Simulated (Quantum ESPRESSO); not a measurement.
# Zone-centre vibrations of RbCl

RbCl (space group Pm3̄m, No. 221), with a = 3.785 Å. Zone-centre modes computed with LDA in Quantum ESPRESSO (a plane-wave cutoff of 762 eV and 6 × 6 × 6 k-points), at the computed lattice constants. Each line is drawn with a width of 4 cm⁻¹, chosen for the plot; the lines are those of transverse modes, and the longitudinal ones of polar modes lie higher.

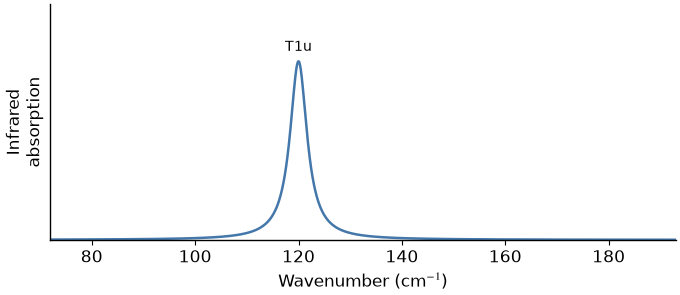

With two atoms in the primitive cell there are 3 optical modes. The two transverse ones lie at 120.0 cm⁻¹; the longitudinal one is lifted by its electric field.

This is not the usual form of RbCl, which has the space group Fm3̄m.

Measured cost of this study's runs, whether or not they are used above (LDA, RbCl, 2 atoms, k-mesh 6×6×6, cutoff 56 Ry), on shared hosts:

| program | run | hardware | wall time |
| --- | --- | --- | --- |
| Quantum ESPRESSO's pw.x | SCF | 4 MPI ranks of Arm Neoverse V2 | 2.6 s |
| Quantum ESPRESSO's ph.x | phonons by linear response | 4 MPI ranks of Arm Neoverse V2 | 28 s |
| Quantum ESPRESSO's dynmat.x | zone-centre modes, IR and Raman | 1 thread of Arm Neoverse V2 | 0.47 s |

Each time is that of one step. Some steps read the files of earlier runs, which need not all be listed here.

[This study's Quantum ESPRESSO runs used version 7.5.]
